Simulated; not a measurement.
# Which transitions make the dielectric constant of HgS?

HgS in the trigonal space group P3₂21, a = 4.145 Å and c = 9.496 Å. The program computed the response with PBE, from independent transitions between the bands, on a mesh of 6 × 6 × 3 k-points, with Gaussian lines of 0.17 eV full width. The field points along the optic axis.

By the Kramers–Kronig relation, ε₂ at all energies fixes ε₁ at zero, which with the ions held still is ε∞.

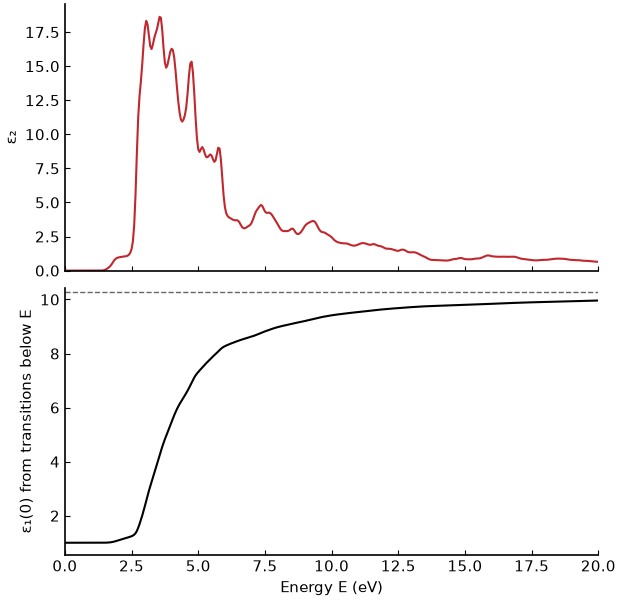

The lower curve adds up the transitions by ε₁(0) = 1 + (2/π) ∫ ε₂(E)/E dE, from zero to the energy on the axis. The dashed line marks where the run's own curve of ε₁ starts, 10.27. Half of what exceeds 1 is reached at 4.1 eV; transitions above 8 eV add 1.28. The integral ends at 9.96, so a small part comes from transitions beyond the plot. Weighted with E instead of 1/E, the same integral counts electrons: up to 20 eV it comes to 9.8 electrons for each HgS.

Without local fields ε∞ as a rule comes out larger than with them. Excitons are missing, so measured absorption is stronger near its onset. PBE as a rule gives too small a gap, while the missing spin–orbit coupling, sizeable for Hg, as a rule widens it.

Measured cost: 1.8 min on 4 threads of Intel Xeon Platinum 8488C (Sapphire Rapids), shared host (SCF and optical response, PBE, HgS, 6 atoms, k-mesh 6×6×3, cutoff 420 eV, dense mesh 6×6×3).
